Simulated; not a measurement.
**Formation energy and levels of the substitutional impurity Zn_Si in SiO2 (P3_121)**

Wanted: the transition levels of a substitutional impurity in SiO2 (P3_121), from a cell of 72 host atoms with 1 Si taken out and 1 Zn put in.

Method: place-levels on r2SCAN runs: charge-transition levels and formation energies with image-charge correction and potential alignment at the atomic sites; PAW set soft_1.

### 1. Set-up

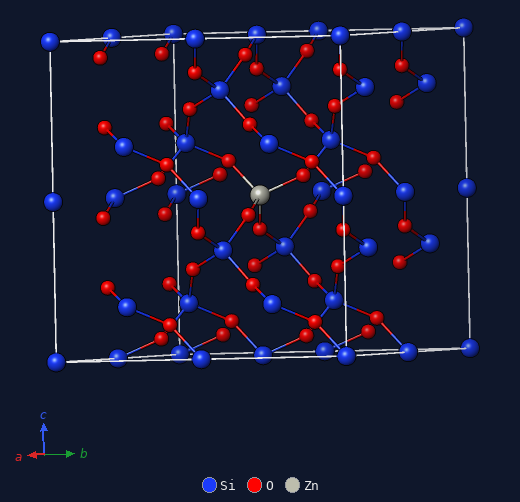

The starting structure, seen slightly off an axis (silicon blue, oxygen red, zinc light grey). Bonds to atoms that aren't drawn are left out. Some periodic images of atoms are drawn too.

The cell holds 72 atoms: 23 Si, 48 O and 1 Zn. Its edges and angles: a = 9.842 Å, b = 9.842 Å, c = 10.833 Å, α = 90.0°, β = 90.0°, γ = 120.0°. It derives from SiO2 (space group P3_121). Nearest the centre at fractional (0.266, 0.266, 0.500): Zn10 at 0.00 Å, O9 at 1.61 Å, O14 at 1.61 Å, O16 at 1.62 Å, O4 at 1.62 Å, Si30 at 3.06 Å, Si38 at 3.06 Å, Si12 at 3.06 Å.

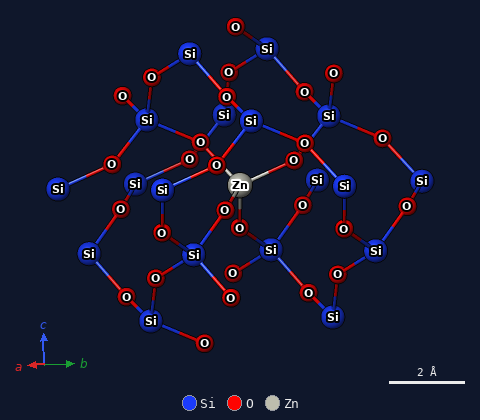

The atoms within 5 Å of the centre.

As a file:

```xyz
72
Lattice="9.8422 0.0000 0.0000 -4.9211 8.5236 0.0000 0.0000 0.0000 10.8331" Properties=species:S:1:pos:R:3 pbc="T T T"
Si    1.3066    2.2631    0.0000
Si   -1.1539    1.9987    3.6110
Si    2.3079    0.0000    1.8055
O     0.3072    1.7610    4.2497
O     0.7818    3.6474    0.6387
O    -1.0891    3.1152    2.4442
O     1.3715    1.1466    1.1668
O     3.2424    0.6144    2.9723
O     2.7678    2.5008    4.7778
Zn    1.3066    2.2631    5.4165
Si   -1.1539    1.9987    9.0276
Si    2.3079    0.0000    7.2220
O     0.3072    1.7610    9.6663
O     0.7818    3.6474    6.0552
O    -1.0891    3.1152    7.8608
O     1.3715    1.1466    6.5833
O     3.2424    0.6144    8.3889
O     2.7678    2.5008   10.1944
Si   -1.1539    6.5249    0.0000
Si   -3.6145    6.2605    3.6110
Si   -0.1527    4.2618    1.8055
O    -2.1533    6.0228    4.2497
O    -1.6787    7.9092    0.6387
O    -3.5496    7.3770    2.4442
O    -1.0891    5.4084    1.1668
O     0.7818    4.8762    2.9723
O     0.3072    6.7626    4.7778
Si   -1.1539    6.5249    5.4165
Si   -3.6145    6.2605    9.0276
Si   -0.1527    4.2618    7.2220
O    -2.1533    6.0228    9.6663
O    -1.6787    7.9092    6.0552
O    -3.5496    7.3770    7.8608
O    -1.0891    5.4084    6.5833
O     0.7818    4.8762    8.3889
O     0.3072    6.7626   10.1944
Si    6.2277    2.2631    0.0000
Si    3.7672    1.9987    3.6110
Si    7.2290    0.0000    1.8055
O     5.2283    1.7610    4.2497
O     5.7029    3.6474    0.6387
O     3.8320    3.1152    2.4442
O     6.2926    1.1466    1.1668
O     8.1635    0.6144    2.9723
O     7.6889    2.5008    4.7778
Si    6.2277    2.2631    5.4165
Si    3.7672    1.9987    9.0276
Si    7.2290    0.0000    7.2220
O     5.2283    1.7610    9.6663
O     5.7029    3.6474    6.0552
O     3.8320    3.1152    7.8608
O     6.2926    1.1466    6.5833
O     8.1635    0.6144    8.3889
O     7.6889    2.5008   10.1944
Si    3.7672    6.5249    0.0000
Si    1.3066    6.2605    3.6110
Si    4.7684    4.2618    1.8055
O     2.7678    6.0228    4.2497
O     3.2424    7.9092    0.6387
O     1.3715    7.3770    2.4442
O     3.8320    5.4084    1.1668
O     5.7029    4.8762    2.9723
O     5.2283    6.7626    4.7778
Si    3.7672    6.5249    5.4165
Si    1.3066    6.2605    9.0276
Si    4.7684    4.2618    7.2220
O     2.7678    6.0228    9.6663
O     3.2424    7.9092    6.0552
O     1.3715    7.3770    7.8608
O     3.8320    5.4084    6.5833
O     5.7029    4.8762    8.3889
O     5.2283    6.7626   10.1944
```

The host's dielectric constants go in as inputs: (2.49, 2.49, 2.52) for the electrons alone, (4.64, 4.64, 4.86) with the ions, computed on the host (DFPT, PBEsol, on the r2SCAN cell), and a cell off the functional's own equilibrium shifts the ionic part.

The cell's shortest repeat is 9.8 Å.

### 2. What was run first

A transition level is the Fermi level at which two charge states cost the same, so each charge needs its own total energy, at its own relaxed structure.

Each atom starts 0.05 Å or so off its site in a random direction: a symmetric start keeps its symmetry, and would miss off-centre moves and Jahn–Teller distortions. Forces are taken at one point at (¼, ¼, ¼). The cell holds 2 electrons more than the neutral one, with a uniform background that keeps it neutral on the whole.

The sampling was tested on the host first: at the k-points planned (1x1x1 shifted 0.25 0.25 0.25) its energy lies 0.000 eV an atom from the dense-mesh value, under the bound of 0.02 eV set for this test; that bounds the host's error, not the defect's.

One of the inputs; charge, spin and start change from state to state.

qm2.relax/input.yaml

```yaml
crystal:
  lattice:
    - [4.92110207, 0.0, 0.0]
    - [-2.46055103, 4.2617994, 0.0]
    - [0.0, 0.0, 5.41653476]
  atoms:
    - { symbol: Si, position: [0.53102872, 0.53102872, 0.0] }
    - { symbol: Si, position: [0.0, 0.46897128, 0.66666667] }
    - { symbol: Si, position: [0.46897128, 0.0, 0.33333333] }
    - { symbol: O, position: [0.26903805, 0.413213, 0.78458424] }
    - { symbol: O, position: [0.586787, 0.85582505, 0.11791757] }
    - { symbol: O, position: [0.14417495, 0.73096195, 0.4512509] }
    - { symbol: O, position: [0.413213, 0.26903805, 0.21541576] }
    - { symbol: O, position: [0.73096195, 0.14417495, 0.5487491] }
    - { symbol: O, position: [0.85582505, 0.586787, 0.88208243] }
  supercell: [2, 2, 2]
  defects: [{ substitution: { at: 9, symbol: Zn } }]
total_charge: -2
basis:
  ecutwfc: 500
  xc_grid: 2
hamiltonian:
  xc: r2scan
  pseudopotentials: { kind: paw, paw: { folder: soft_1 } }
kpoints:
  mp_grid: { grid: [1, 1, 1], shift: [0.25, 0.25, 0.25] }
scf:
  occupations: { method: fixed }
  max_iter: 100
output:
  forces: true
  charged_corrections: { epsilon: [2.49, 2.49, 2.52], static_epsilon: [4.64, 4.64, 4.86] }
relax:
  f_tol: 0.02
  max_steps: 80
  random_displacement: { amplitude: 0.05, seed: 6927 }
checkpoint:
  write: "../qm2.relax.run"
  compress: false
  write_wavefunctions: true
  write_every: 100000
```

Command:

```console
dft run input.yaml --threads 4 --pin off --max-ram 15073MiB --backend cpu --events-out ev --progress --plain --runs-dir out
```

Defect states can disperse in a cell of this size, so the energy is taken again at a 2×2×2 shifted mesh, on the relaxed structure.

The run of this state that the levels use, under r2SCAN:

qm2.point/input.yaml

```yaml
crystal:
  checkpoint: "../qm2.relax.run"
  host: checkpoint
total_charge: -2
basis:
  ecutwfc: 500
  xc_grid: 2
hamiltonian:
  xc: r2scan
  pseudopotentials: { kind: paw, paw: { folder: soft_1 } }
kpoints:
  mp_grid: { grid: [2, 2, 2], shift: [0.5, 0.5, 0.5] }
scf:
  occupations: { method: fermi_dirac, width: 0.01 }
  max_iter: 100
output:
  forces: true
  eigenvalues: true
  charged_corrections:
    epsilon: [2.49, 2.49, 2.52]
    static_epsilon: [4.64, 4.64, 4.86]
    defect_position: [0.265514, 0.265514, 0.5]
  eigenstates: { localisation: true }
  populations: true
  band_densities: [{ bands: [v1, v1] }, { bands: [c1, c1] }]
  write_density: true
  write_potential: true
  volumetric_format: npy
  elf: true
checkpoint:
  read: "../qm2.relax.run"
  write: "../qm2.point.run"
  compress: false
  write_wavefunctions: false
  write_every: 100000
```

Relaxations under r2SCAN at one point at (¼, ¼, ¼); times on 4 threads of Intel Xeon Platinum 8259CL at 2.50GHz (Skylake/Cascade Lake), shared host:

```
charge  moment (μB)  occupations    outcome  steps  largest displacement against the far atoms (Å)     time
    −2            0        fixed  converged      9                                            0.49  3.3 min
    −1            1        fixed  converged     10                                            0.42  7.4 min
     0            0        fixed  converged      9                                            0.40  4.1 min
     0            2        fixed  converged      9                                            0.40  7.6 min
    +1            1        fixed  converged     12                                            0.42   12 min
    +1            3        fixed  converged     14                                            0.41   12 min
```

Single points under r2SCAN at a 2×2×2 shifted mesh; times on 4 threads of Intel Xeon Platinum 8259CL at 2.50GHz (Skylake/Cascade Lake), shared host:

```
charge  moment (μB)  occupations    outcome     time
    −2            0  fermi-dirac  converged     87 s
    −1            1  fermi-dirac  converged  3.1 min
     0            0  fermi-dirac  converged  1.7 min
     0            2  fermi-dirac  converged  3.5 min
    +1            1  fermi-dirac  converged  3.8 min
    +1            3  fermi-dirac  converged  4.5 min
```

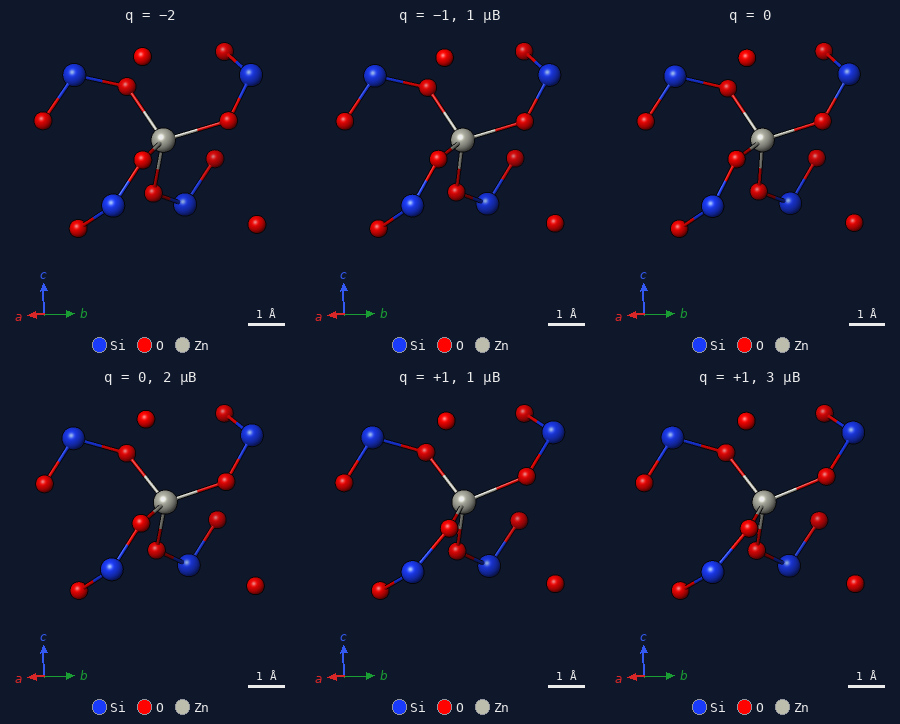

The structures near the centre after relaxation with r2SCAN, by charge. Bonds to atoms that aren't drawn are left out.

Distances (Å) from Zn10 to the nearest atoms after relaxation with r2SCAN:

```
charge  moment (μB)      1.      2.      3.      4.       5.       6.
    −2            0  O 1.90  O 1.90  O 1.92  O 1.92  Si 3.08  Si 3.08
    −1            1  O 1.84  O 1.84  O 1.87  O 1.87  Si 3.09  Si 3.09
     0            0  O 1.82  O 1.82  O 1.85  O 1.85  Si 3.11  Si 3.11
     0            2  O 1.82  O 1.82  O 1.88  O 1.88  Si 3.17  Si 3.17
    +1            1  O 1.85  O 1.86  O 1.92  O 1.92  Si 3.16  Si 3.17
    +1            3  O 1.86  O 1.86  O 1.91  O 1.91  Si 3.17  Si 3.17
```

(Continued in part 2 of 2.)

[Logs are printed without paths, hosts, clocks, repeated set-up lines and the standing remarks that a program may print on its own settings, such as how far it seeks lower states.]

[Hosts, paths, dates, database ids (printed as entryN), source tags and the programs' standing remarks are cut or masked in the printed files.]

[Where a table of states has a column of steps, it counts the stored structures, which are thinned; the runs took as many ionic steps or more.]

[A defect's name tells the site on which it was built; relaxed atoms can leave that site.]

[For some hosts the program warned that the k-mesh of the response run may be too coarse for force constants and the static dielectric constant; such warnings are not shown here.]
